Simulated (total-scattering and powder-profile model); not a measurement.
# Ripples and resolution in the pair distribution function of CuO

Tenorite (CuO), monoclinic, space group C2/c (No. 15); a = 4.684 Å, b = 3.423 Å, c = 5.129 Å and β = 99.5°. G(r) was computed from the structure for neutrons, with the data cut at Q = 8 and 12 Å⁻¹.

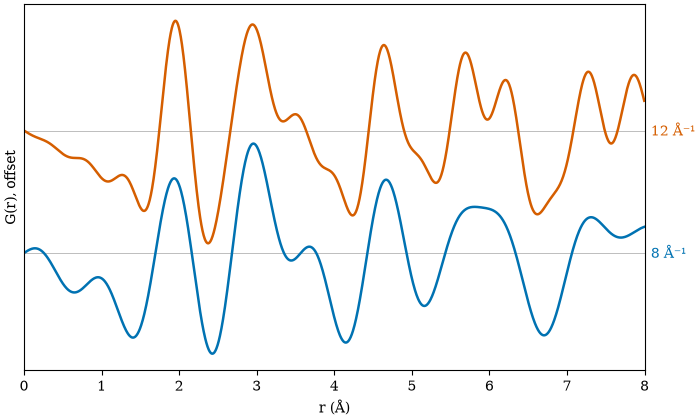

Two distances can be told apart only if they differ by about π/Q_max, which is 0.39 Å at 8 Å⁻¹ and 0.26 Å at 12 Å⁻¹. Thermal motion sets another limit: the pairs at the first distance alone give a peak about 0.28 Å wide, however far the data go. The cut also leaves ripples around every peak, with a period of about 2π/Q_max, 0.79 Å in the lowest curve. They are no distances, though they look like small peaks.
